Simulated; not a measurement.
**Geometry relaxation of CoSi35 (part 1 of 3)**

CoSi35 (defect cell, 36 atoms in the cell), computed with DFT PBE, scalar-relativistic, plane waves, PAW, spin-polarised.

The structure derives from a Materials Project entry. It belongs to a series of runs on one base structure; here: Co on a Si site (f), charge +0, atoms relaxed at the host's cell, started again with a moment of 3 μB. Figures and captions count atoms from 1; the log counts them from 0 in places.

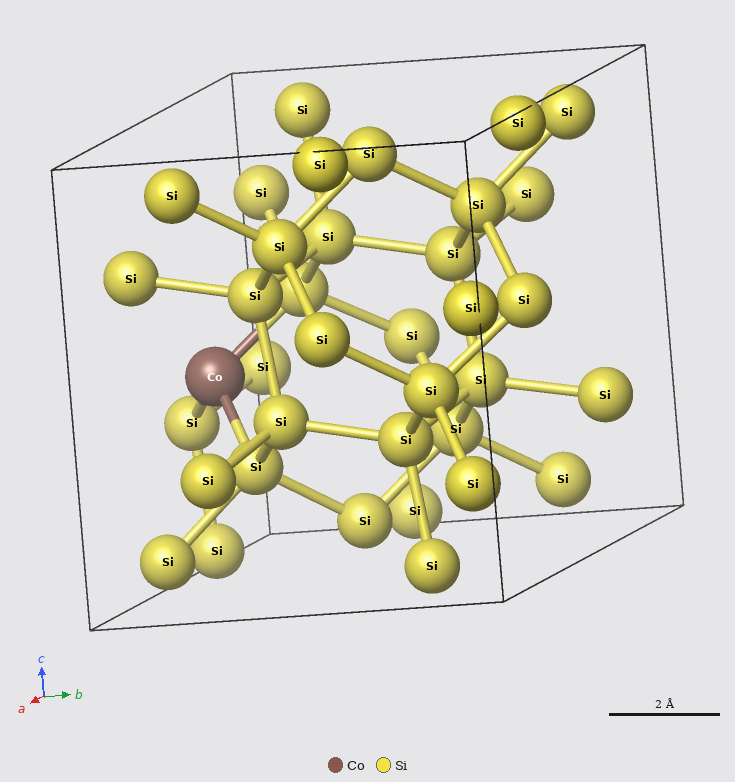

The structure as given in the input (ball-and-stick view of the cell of the calculation, seen slightly off an axis). An atom can appear more than once, as a periodic image. Near neighbours in the periodic cell (some may lie outside the picture): Co has 4 Si at 2.25 to 2.27 Å; Si has 4 Si at 2.36 to 2.40 Å; Si has 1 Co at 2.25 to 2.27 Å and 3 Si at 2.38 to 2.40 Å.

Input:
```yaml
crystal:
  lattice:
    - [-5.7769209609, 3.3353068718, -6.3650226989]
    - [5.7769209608, 3.3353068719, -6.3650226989]
    - [1.0e-10, -6.6706137437, -6.3650226989]
  atoms:
    - { symbol: Co, position: [0.4258415032, 0.0920491596, 0.4256066757], spin: 3.0 }
    - { symbol: Si, position: [0.755662091, 0.0896421202, 0.0916282628] }
    - { symbol: Si, position: [0.0918840915, 0.4222434388, 0.4228926688] }
    - { symbol: Si, position: [0.7556615911, 0.7582056116, 0.4228910392] }
    - { symbol: Si, position: [0.4231363543, 0.4221506448, 0.0915612169] }
    - { symbol: Si, position: [0.0918572203, 0.0894693669, 0.7554370352] }
    - { symbol: Si, position: [0.75665894, 0.4230334743, 0.7564044241] }
    - { symbol: Si, position: [0.0902802039, 0.7568996486, 0.0902561341] }
    - { symbol: Si, position: [0.4230093501, 0.7580963612, 0.7555844376] }
    - { symbol: Si, position: [0.038806833, 0.0349177599, 0.3683849139] }
    - { symbol: Si, position: [0.3685602045, 0.0349562624, 0.0384388494] }
    - { symbol: Si, position: [0.6996209616, 0.3659056496, 0.3671283946] }
    - { symbol: Si, position: [0.3686273258, 0.7051300583, 0.3683362413] }
    - { symbol: Si, position: [0.0344111358, 0.3678693411, 0.0342879197] }
    - { symbol: Si, position: [0.6996310412, 0.0336335428, 0.699392917] }
    - { symbol: Si, position: [0.3672727458, 0.3658855332, 0.6994509254] }
    - { symbol: Si, position: [0.701514151, 0.7009310284, 0.0342301522] }
    - { symbol: Si, position: [0.0343968015, 0.700771913, 0.7013506771] }
    - { symbol: Si, position: [0.3070013654, 0.9733545148, 0.306613956] }
    - { symbol: Si, position: [0.632285688, 0.965282072, 0.9647966864] }
    - { symbol: Si, position: [0.9650145298, 0.2986870639, 0.2986528826] }
    - { symbol: Si, position: [0.6323356164, 0.6312994575, 0.2985616485] }
    - { symbol: Si, position: [0.2987281798, 0.2986560841, 0.9648170436] }
    - { symbol: Si, position: [0.9649767104, 0.9651034926, 0.632064968] }
    - { symbol: Si, position: [0.6321438659, 0.2985370219, 0.6320073032] }
    - { symbol: Si, position: [0.9656795284, 0.6320767779, 0.9655270194] }
    - { symbol: Si, position: [0.2987340043, 0.6313009235, 0.6320681221] }
    - { symbol: Si, position: [0.9111553093, 0.9102720616, 0.2436107707] }
    - { symbol: Si, position: [0.243737774, 0.910165045, 0.9110668393] }
    - { symbol: Si, position: [0.5698578485, 0.2363061201, 0.2500312968] }
    - { symbol: Si, position: [0.2438104647, 0.5777545324, 0.2434982349] }
    - { symbol: Si, position: [0.9099277418, 0.2436837156, 0.9096845799] }
    - { symbol: Si, position: [0.5698839385, 0.916447653, 0.5698889449] }
    - { symbol: Si, position: [0.2502052221, 0.2363446439, 0.5695755289] }
    - { symbol: Si, position: [0.5773969617, 0.5762500793, 0.909744871] }
    - { symbol: Si, position: [0.9098674699, 0.5763287821, 0.5770693228] }
  host:
    lattice:
      - [3.8512806406, 0.0, 0.0]
      - [-1.9256403203, 3.3353068718, 0.0]
      - [0.0, 0.0, 6.3650226989]
    atoms:
      - { symbol: Si, position: [0.3333333333, 0.6666666667, 0.0629309398] }
      - { symbol: Si, position: [0.6666666667, 0.3333333333, 0.5629309398] }
      - { symbol: Si, position: [0.3333333333, 0.6666666667, 0.4370690602] }
      - { symbol: Si, position: [0.6666666667, 0.3333333333, 0.9370690602] }
basis:
  ecutwfc: 420
  xc_grid: 2
kpoints:
  mp_grid: { grid: [2, 2, 2], shift: [0.5, 0.5, 0.5] }
hamiltonian:
  xc: pbe
scf:
  occupations: { method: gaussian, width: 0.02 }
output:
  forces: true
  stress: false
  eigenvalues: true
  populations: true
  charged_corrections:
    defect_position: [0.42346746, 0.09013413, 0.42346746]
    epsilon: [[12.6179, 0.0, 0.0], [0.0, 12.6179, 0.0], [0.0, 0.0, 13.7067]]
  write_density: true
  write_potential: true
  elf: true
  volumetric_format: npy
magnetization:
  spin_polarized: true
relax:
  adjacent_minimum: "off"
  f_tol: 0.025
  max_steps: 45
```

Run as:
```bash
dft run input.yaml --threads 4 --pin off --max-ram 10240MiB --backend cpu --events-out ev --progress --plain --runs-dir out
```

What the program printed:
```
Engine: dft, x86_64-unknown-linux-gnu
Pseudopotentials: kind: paw
Pseudopotential: Co, paw, valence charge 17, recommended cutoff 420 eV (normal), Co.paw
Pseudopotential: Si, paw, valence charge 4, recommended cutoff 420 eV (normal), Si.paw
Functional definition: PBE
  parameter kappa = 0.804
  parameter beta = 0.06672455060314922
  exchange = pbe_x(kappa = kappa, mu = beta*pi^2/3)
  correlation = pbe_c(beta = beta)
Crystal: 36 atoms, lattice volume = 735.840 Å³
Basis set: ecut = 420 eV, 14403 PW (Γ), exchange–correlation on 128×128×128 points (8 copies of the dense FFT grid, shifted against one another)
Bands: 116, of which v1, the nominal top of the filled ones, is band 79 counted from 1 (78 counted from 0)
Symmetry: 1 space group operations
Space group: P1 (ITA 1), of the structure as read, at distance tolerance 9.0e-5 Å
Magnetic group: BNS 1.1 (UNI 1), of the structure as read, at distance tolerance 9.0e-5 Å
k-points: 4 of 8 (time reversal used)
Non-local potential: Co, projectors of the file, l = 0: 3, l = 1: 2, l = 2: 3, l = 3: 1
Non-local potential: Si, projectors of the file, l = 0: 2, l = 1: 2, l = 2: 2
PAW form: soft (Blöchl's): semilocal exchange-correlation on the pseudo side does not see the compensation charge
PAW one-centre angular grid: Co, 590 points (default); XC on 64 Gauss nodes
PAW one-centre angular grid: Si, 110 points (default); XC on 64 Gauss nodes
Initial density: superposition of atomic densities (chi_scale 0.1, normalization cell)
Starting moments: Σ|m| = 3 μB on 1 of 36 sites
Initial wavefunctions: pseudopotential atomic-orbital guess
Functional: x = pbe(κ = 0.804, μ = 0.2195149727645171), c = pbe(β = 0.06672455060314922)
SCF iter   1: F=—  HF=-27377.831128 eV  |F-HF|=—  |Δ(HF+E_count)|=         —  Δρ=2.47e-2 (↑2.47e-2 ↓2.32e-2)  dr2=1.27e1  dr2_m=6.46e-1  M=2.424 μB ∫|m|=2.883 μB  β_m=0.30  ethr=3.10e-3  ⟨swp⟩=6.2  Hψ=4208  notcnv=0  defer=105
Mixer restart at iter 1: flushing history
preconditioner: auto → Resta (q_TF=auto, 2.109 Å⁻¹)  ε∞=5.7  [insulator: Δε(μ)=0.046 eV  Ē_g=7.696 eV  σ=0.020 eV  W_gap=0.90  n_scr=100 (ndim 8)  ℏωp=16.7 eV  f_vac=0.000  D(μ)=11.04/eV (n_scr^D=50)  ε∞_Penn≈5.7]
spin=Collinear: Resta preconditioning applied to the charge; magnetization (m = ρ↑ − ρ↓) channel mixes plain (no charge-response kernel on spin).
SCF iter   2: F=—  HF=-27376.748593 eV  |F-HF|=—  |Δ(HF+E_count)|=    1.08e0  Δρ=2.19e-2 (↑1.79e-2 ↓2.19e-2)  dr2=7.74e0  dr2_m=8.66e-1  M=1.795 μB ∫|m|=2.558 μB  β_m=0.65  ethr=3.10e-3  ⟨swp⟩=1.6  Hψ=1086  notcnv=0  defer=143
preconditioner: auto → Kerker (q_TF=auto, 2.109 Å⁻¹)  [metal: Δε(μ)=0.002 eV  Ē_g=7.660 eV  σ=0.020 eV  W_gap=0.05  n_scr=100 (ndim 8)  ℏωp=16.7 eV  f_vac=0.000  D(μ)=42.19/eV (n_scr^D=420)]
spin=Collinear: Kerker preconditioning applied to the charge; magnetization (m = ρ↑ − ρ↓) channel mixes plain (no charge-response kernel on spin).
SCF iter   3: F=—  HF=-27378.095479 eV  |F-HF|=—  |Δ(HF+E_count)|=    1.35e0  Δρ=2.58e-2 (↑2.58e-2 ↓7.91e-3)  dr2=4.11e0  dr2_m=6.47e-1  M=1.000 μB ∫|m|=2.020 μB  β_m=0.60  ethr=3.10e-3  ⟨swp⟩=3.5  Hψ=1702  notcnv=0  defer=250
SCF iter   4: F=—  HF=-27377.359948 eV  |F-HF|=—  |Δ(HF+E_count)|=   7.36e-1  Δρ=1.14e-2 (↑2.07e-3 ↓1.14e-2)  dr2=1.09e0  dr2_m=1.80e-1  M=1.000 μB ∫|m|=1.662 μB  β_m=0.66  ethr=2.62e-3  ⟨swp⟩=2.5  Hψ=1768  notcnv=0  defer=250
SCF iter   5: F=—  HF=-27377.327107 eV  |F-HF|=—  |Δ(HF+E_count)|=   3.28e-2  Δρ=3.96e-3 (↑3.96e-3 ↓3.39e-3)  dr2=2.24e-2  dr2_m=8.70e-2  M=1.000 μB ∫|m|=1.532 μB  β_m=0.80  ethr=6.94e-4  ⟨swp⟩=3.0  Hψ=1211  notcnv=0  defer=250
SCF iter   6: F=—  HF=-27377.405421 eV  |F-HF|=—  |Δ(HF+E_count)|=         —  Δρ=5.35e-3 (↑5.35e-3 ↓1.38e-3)  dr2=8.11e-2  dr2_m=7.48e-2  M=1.000 μB ∫|m|=1.289 μB  β_m=0.80  ethr=1.43e-5  ⟨swp⟩=3.0  Hψ=1795  notcnv=0  defer=253
Mixer restart at iter 6: flushing history
SCF iter   7: F=—  HF=-27377.421706 eV  |F-HF|=—  |Δ(HF+E_count)|=   1.63e-2  Δρ=6.16e-3 (↑3.68e-3 ↓6.16e-3)  dr2=4.54e-1  dr2_m=1.09e-2  M=1.000 μB ∫|m|=1.251 μB  β_m=0.50  ethr=1.43e-5  ⟨swp⟩=3.5  Hψ=1894  notcnv=0  defer=253  recentre
SCF iter   8: F=—  HF=-27377.407906 eV  |F-HF|=—  |Δ(HF+E_count)|=   1.38e-2  Δρ=4.51e-3 (↑4.51e-3 ↓5.86e-4)  dr2=1.14e-1  dr2_m=2.82e-2  M=1.000 μB ∫|m|=1.258 μB  β_m=0.45  ethr=1.43e-5  ⟨swp⟩=4.0  Hψ=2012  notcnv=0  defer=253
SCF iter   9: F=—  HF=-27377.395826 eV  |F-HF|=—  |Δ(HF+E_count)|=   1.21e-2  Δρ=8.21e-4 (↑8.21e-4 ↓5.76e-4)  dr2=3.57e-4  dr2_m=3.26e-3  M=1.000 μB ∫|m|=1.227 μB  β_m=0.76  ethr=1.43e-5  ⟨swp⟩=2.5  Hψ=1615  notcnv=0  defer=253
SCF iter  10: F=—  HF=-27377.395890 eV  |F-HF|=—  |Δ(HF+E_count)|=   6.38e-5  Δρ=7.21e-5 (↑7.21e-5 ↓3.11e-5)  dr2=4.17e-5  dr2_m=5.79e-6  M=1.000 μB ∫|m|=1.210 μB  β_m=0.88  ethr=2.27e-7  ⟨swp⟩=2.5  Hψ=1632  notcnv=0  defer=253
SCF iter  11: F=—  HF=-27377.395921 eV  |F-HF|=—  |Δ(HF+E_count)|=   3.12e-5  Δρ=9.18e-5 (↑9.18e-5 ↓6.93e-5)  dr2=1.36e-4  dr2_m=1.01e-6  M=1.000 μB ∫|m|=1.209 μB  β_m=0.88  ethr=2.66e-8  ⟨swp⟩=2.0  Hψ=1554  notcnv=0  defer=253
SCF iter  12: F=—  HF=-27377.395924 eV  |F-HF|=—  |Δ(HF+E_count)|=   2.94e-6  Δρ=1.16e-5 (↑6.38e-6 ↓1.16e-5)  dr2=2.27e-6  dr2_m=6.33e-8  M=1.000 μB ∫|m|=1.209 μB  β_m=0.94  ethr=2.66e-8  ⟨swp⟩=2.0  Hψ=1556  notcnv=0  defer=253
SCF iter  13: F=-27377.395924 eV  HF=-27377.395924 eV  |F-HF|=1.56e-7  |Δ(HF+E_count)|=   5.62e-7  Δρ=2.82e-6 (↑2.82e-6 ↓2.36e-6)  dr2=2.95e-7  dr2_m=6.81e-10  M=1.000 μB ∫|m|=1.209 μB  ethr=1.44e-9  ⟨swp⟩=17.4  Hψ=9044  notcnv=0
SCF 1 converged in 13 iterations: F = -27377.395924 eV  dr2 = 2.95e-7
  greatest PAW one-centre occupation: 1.001 electrons in one spin orbital (limit 2), on the Co atom at site 0 (counted from 0), in its partial waves of l = 1
relax step   1: F+E_penalty+E_count = -27377.39592410 eV  Δ(F+E_penalty+E_count) = +0.000e0 eV  max|allowed force component| = 1.372e-2 eV/Å  Δτ_max = 0.0000 Å  (13 SCF iters, dr2 threshold 1.56e-5 eV, accepted)
Initial density: handed on by an earlier stage of this run
Starting moments: Σ|m| = 3 μB on 1 of 36 sites; this step starts from the density that it was given
Initial wavefunctions: those handed on with the density
iter 1 solved again at ethr=1.16e-10 eV; its pass at ethr=3.10e-3 eV (dr2=1.82e-7 eV) is discarded
SCF iter   1: F=—  HF=-27377.395924 eV  |F-HF|=—  |Δ(HF+E_count)|=         —  Δρ=2.40e-6 (↑2.40e-6 ↓1.29e-6)  dr2=1.83e-7  dr2_m=5.06e-9  M=1.000 μB ∫|m|=1.209 μB  β_m=0.65  ethr=1.16e-10  ⟨swp⟩=1.0  Hψ=2208  notcnv=0
preconditioner: auto → Resta (q_TF=auto, 2.109 Å⁻¹)  ε∞=5.9  [insulator: Δε(μ)=0.236 eV  Ē_g=7.527 eV  σ=0.020 eV  W_gap=1.00  n_scr=100 (ndim 8)  ℏωp=16.7 eV  f_vac=0.000  D(μ)=0.00/eV (n_scr^D=0)  ε∞_Penn≈5.9]
spin=Collinear: Resta preconditioning applied to the charge; magnetization (m = ρ↑ − ρ↓) channel mixes plain (no charge-response kernel on spin).
SCF iter   2: F=—  HF=-27377.395924 eV  |F-HF|=—  |Δ(HF+E_count)|=   1.25e-8  Δρ=1.84e-6 (↑1.84e-6 ↓1.69e-6)  dr2=8.49e-8  dr2_m=1.30e-10  M=1.000 μB ∫|m|=1.209 μB  β_m=0.47  ethr=1.16e-10  ⟨swp⟩=2.0  Hψ=1556  notcnv=0
SCF iter   3: F=-27377.395924 eV  HF=-27377.395924 eV  |F-HF|=1.28e-8  |Δ(HF+E_count)|=   1.35e-8  Δρ=9.80e-7 (↑9.80e-7 ↓6.66e-7)  dr2=2.68e-8  dr2_m=1.30e-9  M=1.000 μB ∫|m|=1.209 μB  ethr=5.41e-11  ⟨swp⟩=6.0  Hψ=4926  notcnv=0
SCF 2 converged in 3 iterations: F = -27377.395924 eV  dr2 = 2.68e-8
relax step   2: F+E_penalty+E_count = -27377.39592430 eV  Δ(F+E_penalty+E_count) = -1.951e-7 eV  max|allowed force component| = 1.379e-2 eV/Å  Δτ_max = 0.0000 Å  (3 SCF iters, accepted)
```

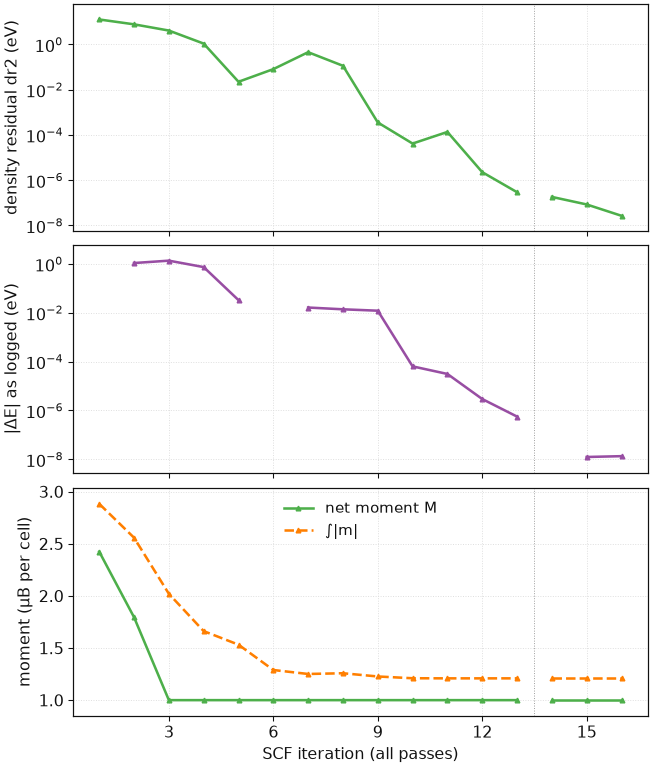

Convergence of the self-consistent field: density residual dr2, size of the energy change and magnetic moment against the SCF iteration. The dotted lines part the SCF passes of the relaxation: geometry steps, rejected trials and re-solves on a re-selected basis. The passes take 13 and 3 iterations. The net moment goes from 2.4 to 1.0 μB per cell.

```
SCF converged after 3 iterations
Magnetization: 1.0000 μB (79.0000 up, 78.0000 down)
Absolute magnetization: 1.2121 μB (∫|ρ↑−ρ↓|, with the PAW one-centre terms)
Spin contamination: 0.0483 ħ² per cell (⟨S²⟩ above its minimum at these occupations)
```

Time and hardware: the PBE relaxation behind this (36 atoms in its input) took 37 s on 4 threads of Intel Xeon 6975P-C (Granite Rapids), with a peak memory of 2.1 GiB. The machine was shared, so the time is rough. The program was a development build.
